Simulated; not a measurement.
# GeS: one crystal, several gaps

GeS in the orthorhombic space group Pnma, a = 10.481 Å, b = 3.646 Å and c = 4.299 Å. Every run used the same cell, in the unnamed code. The run uses the measured cell.

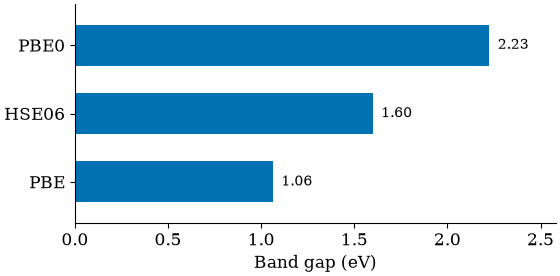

PBE gives the smallest gap, 1.06 eV, and PBE0 the largest, 2.23 eV. None of the runs has spin–orbit coupling, which would lower the gaps somewhat.

Values given without a source come from calculations.

Measured cost of this study's runs, whether or not they are used above (unnamed code, PBE, GeS, 8 atoms, cutoff 420 eV), all on 1 × NVIDIA GB200 with 16 threads of Arm Neoverse V2, shared host:

| run | k-mesh | dense mesh | runs | wall time |
| --- | --- | --- | --- | --- |
| SCF | 2×6×4 | – | 1 | 1.3 s |
| relaxation of atoms | 4×8×6 | – | 1 | 4.4 s |
| SCF, dense-mesh levels and bands, from a saved state | 4×8×6 | 4×10×10 | 1 | 2 s |
| SCF and states at listed k-points, from a saved state | 4×8×6 | – | 3 | 1.8 to 2.2 s each |
